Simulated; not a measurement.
**LaS (Fm-3m): cost and accuracy of phonon frequencies**

Aim: how much do the phonons of LaS (Fm-3m) hang on the functional and the potentials, and what does each cost?

Calculated with an electronic-structure code; DFT PBEsol, scalar-relativistic, plane waves, PAW; PAW set soft_1, in the first sound run; inputs show where later runs differ.

## (1) The starting structure

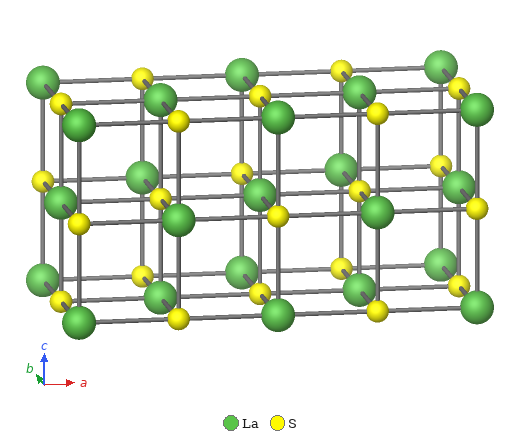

The cell as given, slightly off an axis (lanthanum green, sulfur yellow). 2×1×1 cells are drawn. This picture shows the conventional cell, with its axes. Some periodic images of atoms are drawn too.

## (2) Bringing the structure to rest

The cell and atoms are relaxed, since residual forces and stress would shift the frequencies.

File input.yaml:

```yaml
crystal:
  lattice:
    - [0.0, 2.927, 2.927]
    - [2.927, 0.0, 2.927]
    - [2.927, 2.927, 0.0]
  atoms:
    - { symbol: La, position: [0.0, 0.0, 0.0] }
    - { symbol: S, position: [0.5, 0.5, 0.5] }
kpoints:
  mp_grid: { grid: [12, 12, 12] }
hamiltonian:
  xc: pbesol
  pseudopotentials: { kind: paw, paw: { folder: soft_1 }, xc_functional: pbe }
scf:
  occupations: { method: gaussian, width: 0.1 }
output:
  forces: true
  stress: true
  eigenvalues: true
  write_density: true
  write_potential: true
  elf: true
  volumetric_format: npy
relax:
  adjacent_minimum: "off"
  f_tol: 0.005
  max_steps: 80
  cell: { stress_tol: 0.05 }
```

On the command line:

```sh
> dft run input.yaml --threads 4 --pin off --max-ram 16384MiB --backend cpu --events-out ev --progress --plain --runs-dir out
```

Numbers of over 12 decimals in the logs are rounded to 6 here.

The program printed:

```text
Engine: dft, aarch64-unknown-linux-gnu
Pseudopotentials: kind: paw
Pseudopotential: La, paw, valence charge 11, recommended cutoff 420 eV (normal), soft_1/La.paw
Pseudopotential: S, paw, valence charge 6, recommended cutoff 420 eV (normal), soft_1/S.paw
Functional definition: PBEsol
  exchange = pbesol_x
  correlation = pbesol_c
Crystal: 2 atoms, lattice volume = 50.153 Å³
Basis set: ecut = 420 eV, 941 PW (Γ), exchange–correlation on 60×60×60 points (8 copies of the dense FFT grid, shifted against one another)
Bands: 13, of which v1, the nominal top of the filled ones, is band 9 counted from 1 (8 counted from 0)
Symmetry: 48 space group operations
Space group: Fm-3m (ITA 225), of the structure as read, at distance tolerance 3.7e-5 Å
k-points: 72 of 1728
Non-local potential: La, projectors of the file, l = 0: 3, l = 1: 2, l = 2: 2, l = 3: 3
Non-local potential: S, projectors of the file, l = 0: 2, l = 1: 2, l = 2: 1
PAW form: soft (Blöchl's): semilocal exchange-correlation on the pseudo side does not see the compensation charge
PAW frozen core: La, regenerated for the run's functional, and the local potential with it (the file was generated under x = pbe(κ = 0.804, μ = 0.219515), c = pbe(β = 0.066725))
PAW frozen core: S, regenerated for the run's functional, and the local potential with it (the file was generated under x = pbe(κ = 0.804, μ = 0.219515), c = pbe(β = 0.066725))
PAW one-centre angular grid: La, 590 points (default); XC on 64 Gauss nodes
PAW one-centre angular grid: S, 110 points (default); XC on 64 Gauss nodes
Initial density: superposition of atomic densities (chi_scale 0.1, normalization cell, long waves kept (reshape's long-wave potential 0.00 eV rms))
Initial wavefunctions: pseudopotential atomic-orbital guess
Functional: x = pbesol(κ = 0.804, μ = 0.123457), c = pbesol(β = 0.046)
SCF iter   1: F=—  HF=-7051.011379 eV  |F-HF|=—  |Δ(HF+E_count)|=         —  Δρ=2.75e-2  dr2=6.22e-1  ethr=3.10e-3  ⟨swp⟩=5.4  Hψ=5039  notcnv=0
preconditioner: auto → Kerker (q_TF=auto, 2.278 Å⁻¹)  [metal: Δε(μ)=0.043 eV  Ē_g=11.159 eV  σ=0.100 eV  W_gap=0.24  n_scr=14 (ndim 8)  ℏωp=20.3 eV  f_vac=0.000  D(μ)=1.19/eV (n_scr^D=8)]
SCF iter   2: F=—  HF=-7050.862933 eV  |F-HF|=—  |Δ(HF+E_count)|=   1.48e-1  Δρ=1.22e-2  dr2=8.28e-2  ethr=3.10e-3  ⟨swp⟩=3.7  Hψ=2281  notcnv=0  defer=9
SCF iter   3: F=—  HF=-7050.846015 eV  |F-HF|=—  |Δ(HF+E_count)|=   1.69e-2  Δρ=4.62e-3  dr2=1.15e-2  ethr=4.87e-4  ⟨swp⟩=2.5  Hψ=1546  notcnv=0  defer=9
SCF iter   4: F=—  HF=-7050.843822 eV  |F-HF|=—  |Δ(HF+E_count)|=   2.19e-3  Δρ=1.00e-3  dr2=7.92e-4  ethr=6.74e-5  ⟨swp⟩=2.7  Hψ=1596  notcnv=0  defer=9
SCF iter   5: F=—  HF=-7050.843757 eV  |F-HF|=—  |Δ(HF+E_count)|=   6.44e-5  Δρ=2.00e-4  dr2=1.32e-5  ethr=4.66e-6  ⟨swp⟩=2.2  Hψ=1493  notcnv=0  defer=9
SCF iter   6: F=—  HF=-7050.843763 eV  |F-HF|=—  |Δ(HF+E_count)|=   6.03e-6  Δρ=3.19e-5  dr2=4.08e-7  ethr=7.77e-8  ⟨swp⟩=2.3  Hψ=1274  notcnv=0  defer=9
SCF iter   7: F=-7050.843764 eV  HF=-7050.843764 eV  |F-HF|=3.84e-9  |Δ(HF+E_count)|=   2.69e-7  Δρ=5.37e-6  dr2=1.05e-8  ethr=5.88e-10  ⟨swp⟩=11.5  Hψ=7731  notcnv=0
SCF 1 converged in 7 iterations: F = -7050.843764 eV  dr2 = 1.05e-8
  greatest PAW one-centre occupation: 0.970 electrons in one spin orbital (limit 2), on the La atom at site 0 (counted from 0), in its partial waves of l = 0
relax step   1: F+E_penalty+E_count = -7050.84376366 eV  Δ(F+E_penalty+E_count) = +0.000e0 eV  max|allowed force component| = 1.759e-30 eV/Å  Δτ_max = 0.0000 Å  P = -2.127 GPa  Ω = 50.153 Å³  (7 SCF iters, dr2 threshold 1.00e-7 eV, accepted)
Crystal: 2 atoms, lattice volume = 47.319 Å³
Initial density: handed on by an earlier stage of this run
Initial wavefunctions: those handed on with the density
iter 1 solved again at ethr=3.98e-6 eV; its pass at ethr=3.10e-3 eV (dr2=6.77e-4 eV) is discarded
SCF iter   1: F=—  HF=-7050.837389 eV  |F-HF|=—  |Δ(HF+E_count)|=         —  Δρ=1.40e-3  dr2=6.47e-4  ethr=3.98e-6  ⟨swp⟩=2.0  Hψ=9590  notcnv=0
preconditioner: auto → Kerker (q_TF=auto, 2.300 Å⁻¹)  [metal: Δε(μ)=0.050 eV  Ē_g=11.827 eV  σ=0.100 eV  W_gap=0.26  n_scr=14 (ndim 8)  ℏωp=20.9 eV  f_vac=0.000  D(μ)=0.87/eV (n_scr^D=0)]
SCF iter   2: F=—  HF=-7050.837196 eV  |F-HF|=—  |Δ(HF+E_count)|=   1.93e-4  Δρ=8.77e-4  dr2=2.80e-4  ethr=3.81e-6  ⟨swp⟩=1.0  Hψ=936  notcnv=0
SCF iter   3: F=—  HF=-7050.837108 eV  |F-HF|=—  |Δ(HF+E_count)|=   8.85e-5  Δρ=1.24e-4  dr2=1.14e-5  ethr=1.65e-6  ⟨swp⟩=1.3  Hψ=957  notcnv=0
SCF iter   4: F=—  HF=-7050.837109 eV  |F-HF|=—  |Δ(HF+E_count)|=   1.62e-6  Δρ=2.76e-5  dr2=5.40e-7  ethr=6.72e-8  ⟨swp⟩=3.0  Hψ=1559  notcnv=0
SCF iter   5: F=-7050.837109 eV  HF=-7050.837109 eV  |F-HF|=1.95e-8  |Δ(HF+E_count)|=   8.22e-8  Δρ=7.72e-6  dr2=2.75e-8  ethr=1.18e-9  ⟨swp⟩=10.7  Hψ=7465  notcnv=0
SCF 2 converged in 5 iterations: F = -7050.837109 eV  dr2 = 2.75e-8
relax step   2: F+E_penalty+E_count = -7050.83710934 eV  Δ(F+E_penalty+E_count) = +6.654e-3 eV  max|allowed force component| = 3.008e-30 eV/Å  Δτ_max = 0.0000 Å  P = +3.192 GPa  Ω = 47.319 Å³  energy of the carried Pulay correction = +2.609e-4 eV  (5 SCF iters, dr2 threshold 2.00e-7 eV, rejected (line search))
Crystal: 2 atoms, lattice volume = 48.980 Å³
iter 1 solved again at ethr=1.65e-6 eV; its pass at ethr=3.10e-3 eV (dr2=2.80e-4 eV) is discarded
SCF iter   1: F=—  HF=-7050.852393 eV  |F-HF|=—  |Δ(HF+E_count)|=         —  Δρ=8.41e-4  dr2=2.45e-4  ethr=1.65e-6  ⟨swp⟩=2.8  Hψ=9501  notcnv=0
preconditioner: auto → Kerker (q_TF=auto, 2.287 Å⁻¹)  [metal: Δε(μ)=0.044 eV  Ē_g=11.739 eV  σ=0.100 eV  W_gap=0.23  n_scr=14 (ndim 8)  ℏωp=20.5 eV  f_vac=0.000  D(μ)=0.93/eV (n_scr^D=0)]
SCF iter   2: F=—  HF=-7050.852322 eV  |F-HF|=—  |Δ(HF+E_count)|=   7.09e-5  Δρ=5.23e-4  dr2=1.05e-4  ethr=1.44e-6  ⟨swp⟩=1.0  Hψ=936  notcnv=0
SCF iter   3: F=—  HF=-7050.852290 eV  |F-HF|=—  |Δ(HF+E_count)|=   3.16e-5  Δρ=7.71e-5  dr2=4.78e-6  ethr=6.20e-7  ⟨swp⟩=1.3  Hψ=961  notcnv=0
SCF iter   4: F=—  HF=-7050.852293 eV  |F-HF|=—  |Δ(HF+E_count)|=   2.24e-6  Δρ=1.58e-5  dr2=1.69e-7  ethr=2.81e-8  ⟨swp⟩=2.5  Hψ=1489  notcnv=0
SCF iter   5: F=—  HF=-7050.852292 eV  |F-HF|=—  |Δ(HF+E_count)|=   6.69e-7  Δρ=5.25e-6  dr2=1.22e-8  ethr=9.92e-10  ⟨swp⟩=2.0  Hψ=1475  notcnv=0
SCF iter   6: F=—  HF=-7050.852292 eV  |F-HF|=—  |Δ(HF+E_count)|=   9.77e-9  Δρ=1.46e-6  dr2=1.60e-9  ethr=7.17e-11  ⟨swp⟩=2.2  Hψ=1343  notcnv=0
SCF iter   7: F=—  HF=-7050.852292 eV  |F-HF|=—  |Δ(HF+E_count)|=  3.55e-11  Δρ=4.40e-7  dr2=6.72e-11  ethr=9.44e-12  ⟨swp⟩=3.0  Hψ=1585  notcnv=0
SCF iter   8: F=-7050.852292 eV  HF=-7050.852292 eV  |F-HF|=0.00e0  |Δ(HF+E_count)|=  2.27e-11  Δρ=4.56e-8  dr2=8.83e-13  ethr=1.00e-12  ⟨swp⟩=6.2  Hψ=4059  notcnv=0
SCF 3 converged in 8 iterations: F = -7050.852292 eV  dr2 = 8.83e-13
relax step   3: F+E_penalty+E_count = -7050.85229204 eV  Δ(F+E_penalty+E_count) = -8.528e-3 eV  max|allowed force component| = 4.232e-30 eV/Å  Δτ_max = 0.0000 Å  P = -0.129 GPa  Ω = 48.980 Å³  energy of the carried Pulay correction = +1.062e-4 eV  (8 SCF iters, accepted)
[...]
relax step   4: F+E_penalty+E_count = -7050.85232680 eV  Δ(F+E_penalty+E_count) = -3.477e-5 eV  max|allowed force component| = 2.671e-30 eV/Å  Δτ_max = 0.0000 Å  P = -0.003 GPa  Ω = 48.911 Å³  energy of the carried Pulay correction = +1.125e-4 eV  (3 SCF iters, dr2 threshold 4.16e-8 eV, accepted)
Initial wavefunctions: pseudopotential atomic-orbital guess (no wavefunctions were taken with the density)
iter 1 solved again at ethr=1.43e-7 eV; its pass at ethr=3.10e-3 eV (dr2=2.43e-5 eV) is discarded
SCF iter   1: F=—  HF=-7050.852218 eV  |F-HF|=—  |Δ(HF+E_count)|=         —  Δρ=1.47e-5  dr2=2.40e-8  ethr=1.43e-7  ⟨swp⟩=3.9  Hψ=8561  notcnv=0
SCF iter   2: F=—  HF=-7050.852220 eV  |F-HF|=—  |Δ(HF+E_count)|=   1.55e-6  Δρ=7.96e-6  dr2=8.91e-9  ethr=1.41e-10  ⟨swp⟩=2.6  Hψ=1658  notcnv=0
SCF iter   3: F=—  HF=-7050.852220 eV  |F-HF|=—  |Δ(HF+E_count)|=   1.10e-8  Δρ=8.48e-7  dr2=5.47e-10  ethr=5.24e-11  ⟨swp⟩=2.7  Hψ=1556  notcnv=0
SCF iter   4: F=—  HF=-7050.852220 eV  |F-HF|=—  |Δ(HF+E_count)|=  5.91e-11  Δρ=3.21e-7  dr2=5.07e-11  ethr=3.22e-12  ⟨swp⟩=2.9  Hψ=1597  notcnv=0
SCF iter   5: F=-7050.852220 eV  HF=-7050.852220 eV  |F-HF|=5.46e-12  |Δ(HF+E_count)|=  5.46e-12  Δρ=1.14e-7  dr2=4.20e-12  ethr=1.00e-12  ⟨swp⟩=6.0  Hψ=4040  notcnv=0
SCF 5 converged in 5 iterations: F = -7050.852220 eV  dr2 = 4.20e-12
relax step   5: F+E_penalty+E_count = -7050.85221985 eV  Δ(F+E_penalty+E_count) = +1.069e-4 eV  max|allowed force component| = 4.059e-30 eV/Å  Δτ_max = 0.0000 Å  P = -0.005 GPa  Ω = 48.911 Å³  stress off target by 4.51e-3 GPa  SCF on the basis re-selected at this cell (its energy is not comparable with the rows above)  (5 SCF iters)
basis re-selected at this cell: Δ(F+E_penalty+E_count) = +1.069e-4 eV, ΔP = -0.002 GPa vs the last step (what re-selecting the basis moved, of the pressure what is left beyond the Pulay correction that the steps carried, after the strain that the cell walked since its last selection, with what the two solves' SCF thresholds leave and, on support functions, any second-order correction that the steps lacked; it is no m [...]
SCF converged after 5 iterations
Free energy (F): -7050.852220 eV
Harris-Foulkes:  -7050.852220 eV  (|F-HF|=5.46e-12)
Internal energy: -7050.847596 eV  (E = F + TS)
E sigma→0 (E₀):  -7050.849908 eV
Entropy (-TS):   -0.004624 eV (-2.312 meV/atom)
Fermi energy:    11.849460 eV
--- Per-component energies (eV) ---
  E_band       = -17.488756
  E_kinetic    = 294.393084
  E_local      = -368.280962  (includes V_loc(G=0)·N_el)
  E_nonlocal   = 123.870518
  E_hartree    = 123.568450
  E_xc         = -231.631881
  E_vxc        = -229.652359  (∫ρ·V_xc dr)
  E_paw        = -5921.856331  (= ΣΔE_a)
  E_vpaw       = -84.955959  (= ΣTr[D̂ρ^β])
  E_aug_tail   = -0.000001  (compensation charges beyond the density's cutoff)
  E_ewald      = -1071.141459
  E_core_change = 0.230986  (= ΣΔE_core)
  E_smearing   = -0.004624  (= −TS)
  E_closure    = 0.000000  (closes the sum)
  Σ components = -7050.852220   (vs F -7050.852220, Δ=0.00e0)
--- Forces (eV/Å), atoms counted from 1 ---
  atom   1  La    -0.00000000     0.00000000     0.00000000
  atom   2  S      0.00000000    -0.00000000     0.00000000
  max |Σ_I F_I| component: 8.18e-30 eV/Å
--- Stress (GPa, compression-positive) ---
       -0.004513      -0.000000      -0.000000
       -0.000000      -0.004513      -0.000000
       -0.000000      -0.000000      -0.004513
  P = ⅓ Tr σ = -0.0045 GPa (-0.045 kbar)
--- Band table (eV; the first three rows and the last of 72) ---
  k-point 0: bands = [... 5 lower, 8.6429, 8.6429, 8.6429, 12.0384, 12.0384, 12.0384, 13.0467, 13.0467]
  k-point 1: bands = [... 5 lower, 8.3882, 8.4865, 8.4865, 11.9966, 12.1427, 12.1427, 13.2204, 13.2204]
  k-point 2: bands = [... 5 lower, 7.7986, 8.1219, 8.1219, 11.9806, 12.4275, 12.4275, 13.5239, 13.5239]
  k-point 71: bands = [... 5 lower, 7.1209, 8.1779, 8.1779, 12.3301, 12.3301, 13.7010, 13.7010, 13.7629]
--- Relaxed structure (4 steps of the walk, 3 accepted, 1 SCFs on fresh bases) ---
  F+E_penalty+E_count = -7050.85221985 eV   max|allowed force component| = 4.059e-30 eV/Å   (the final SCF, on the basis selected at the relaxed cell)
  cell:  # Å, volume = 48.9109 Å³
    - [0, 2.902631, 2.902631]
    - [2.902631, 0, 2.902631]
    - [2.902631, 2.902631, 0]
  atoms:
    - { symbol: La, position: [0, 0, 0] }
    - { symbol: S, position: [0.5, 0.5, 0.5] }
```

Elapsed: 5 s, on 4 threads of Arm Neoverse V1, shared host; peak memory 0.4 GiB.

This run has no spin polarisation although its electron count is odd.

Step by step:

```csv
step,energy less that of the first step (eV),largest force component (eV/Å),pressure (GPa),volume (Å³)
1,0.0000,0.0000,-2.13,50.15
2,0.0067,0.0000,3.19,47.32
3,-0.0085,0.0000,-0.13,48.98
4,-0.0086,0.0000,0.00,48.91
5*,-0.0085,0.0000,0.00,48.91
```

Relaxation steps marked * repeat the geometry before them on a plane-wave basis chosen anew for their cell, so energy and pressure can jump there. Relaxation step 2 was tried and not accepted.

Forces are held to the 48 operations that the run works with; a distortion that breaks them can't arise in this run.

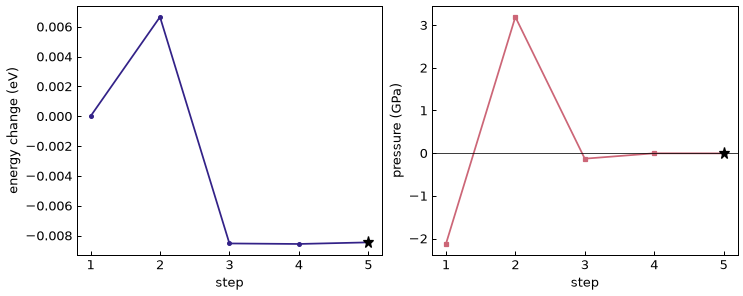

Energy and pressure along the relaxation. Stars mark steps on a basis chosen anew.

```csv
"conventional cell, symmetrised",before,after,change
a (Å),5.854,5.805,-0.8 %
b (Å),5.854,5.805,-0.8 %
c (Å),5.854,5.805,-0.8 %
volume (Å³/atom),25.08,24.46,-2.5 %
```

Final coordinates:

```xyz
2
Lattice="0.0000 2.9026 2.9026 2.9026 0.0000 2.9026 2.9026 2.9026 0.0000" Properties=species:S:1:pos:R:3 pbc="T T T"
La    0.0000    0.0000    0.0000
S     2.9026    2.9026    2.9026
```

Numbers from this step:

- pressure: -0.004513 GPa
- volume per atom: 24.46 Å³
- gap on the k-mesh: 0 eV

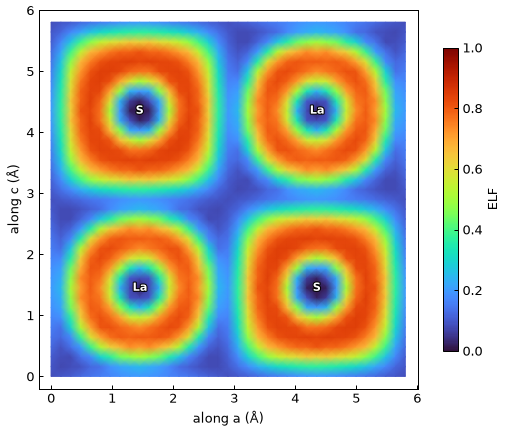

ELF in the ac plane of the conventional cell at fractional y = 0.000, with atoms of La and S within 0.2 Å of it. It is the smooth field of the valence electrons, not physical close to the nuclei. The map starts off the cell's origin, so that atoms lie inside it.

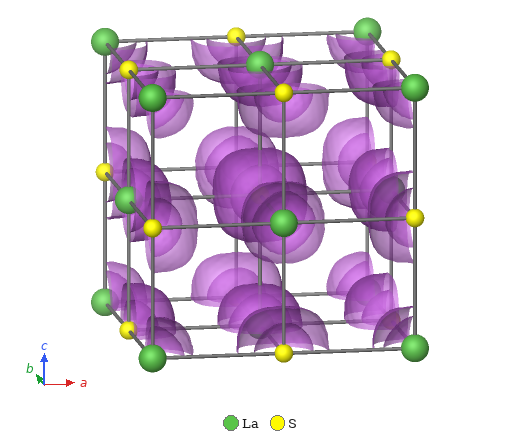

Surface of ELF = 0.77.

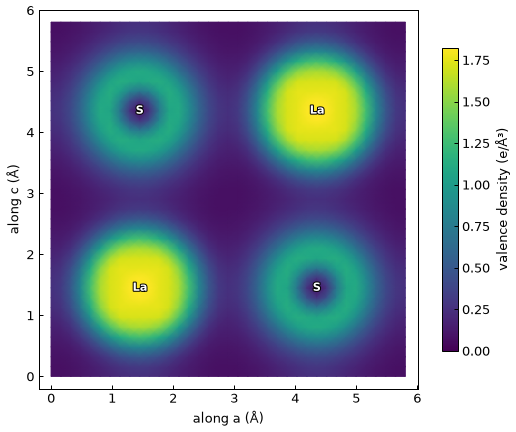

Valence density in the ac plane of the conventional cell at fractional y = 0.000, with atoms of La and S within 0.2 Å of it. It is the smooth field of the valence electrons, not physical close to the nuclei. The map starts off the cell's origin, so that atoms lie inside it.

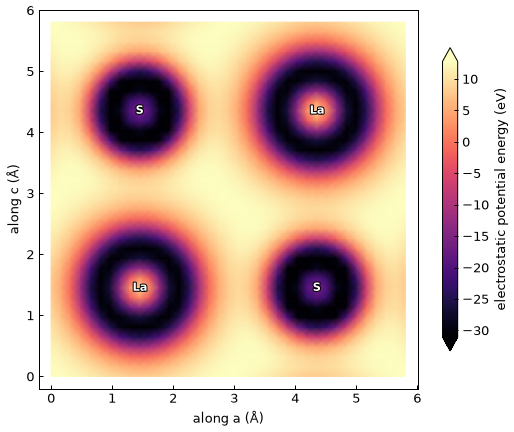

Electrostatic potential energy in the ac plane of the conventional cell at fractional y = 0.000, with atoms of La and S within 0.2 Å of it. With pseudopotentials it is smooth inside the atoms' cores, unlike the true potential. The map starts off the cell's origin, so that atoms lie inside it.

In this step the volume went from 25.08 to 24.46 Å³/atom.

## (3) Relaxing to small forces for the phonons

Phonons need a cell at rest on their own settings, so the relaxation is repeated with tight tolerances on forces and stress, using the mesh and the filling of the phonon run that follows.

input.yaml, the sections that differ from step 2:

```yaml
crystal:
  lattice:
    - [0.0, 2.902631149, 2.902631149]
    - [2.902631149, 0.0, 2.902631149]
    - [2.902631149, 2.902631149, 0.0]
  atoms:
    - { symbol: La, position: [0.0, 0.0, 0.0] }
    - { symbol: S, position: [0.5, 0.5, 0.5] }
scf:
  occupations: { method: methfessel_paxton, width: 0.2 }
output:
  forces: true
  stress: true
  eigenvalues: true
relax:
  adjacent_minimum: "off"
  f_tol: 0.001
  max_steps: 60
  cell: { stress_tol: 0.01 }
# kpoints, hamiltonian: as in step 2
```

The program printed:

```text
[...]
Crystal: 2 atoms, lattice volume = 48.911 Å³
Basis set: ecut = 420 eV, 941 PW (Γ), exchange–correlation on 60×60×60 points (8 copies of the dense FFT grid, shifted against one another)
Bands: 13, of which v1, the nominal top of the filled ones, is band 9 counted from 1 (8 counted from 0)
Symmetry: 48 space group operations
[...]
k-points: 72 of 1728
[...]
k-point 71: bands = [... 5 lower, 7.1228, 8.1804, 8.1804, 12.3320, 12.3320, 13.7025, 13.7025, 13.7645]
--- Relaxed structure (3 steps of the walk, 2 accepted, 1 SCFs on fresh bases) ---
[...]
cell:  # Å, volume = 48.9021 Å³
    - [0, 2.902458, 2.902458]
    - [2.902458, 0, 2.902458]
    - [2.902458, 2.902458, 0]
  atoms:
    - { symbol: La, position: [0, 0, 0] }
    - { symbol: S, position: [0.5, 0.5, 0.5] }
[key lines of the parts left out:]
SCF converged after 5 iterations
Free energy (F): -7050.849440 eV
Fermi energy:    11.848432 eV
P = ⅓ Tr σ = -0.0000 GPa (-0.000 kbar)
```

The job ended after 3.7 s (4 threads; peak memory 0.39 GiB).

Little changed from the start: no atom moved by 0.005 Å and no cell edge by 0.1 %.

Numbers from this step:

```yaml
pressure: -3.14e-5 GPa
volume_per_atom: 24.45 Å³
```

The forces vanish by symmetry and the pressure is 0.000 GPa, within the tolerances set. The cell now holds 24.45 Å³/atom.

(Part 1 of 2 ends here.)

[Logs are printed without paths, hosts, clocks, repeated set-up lines and the standing remarks that a program may print on its own settings, such as how far it seeks lower states.]

[Hosts, paths, dates, database ids (printed as entryN), source tags and the programs' standing remarks are cut or masked in the printed files.]
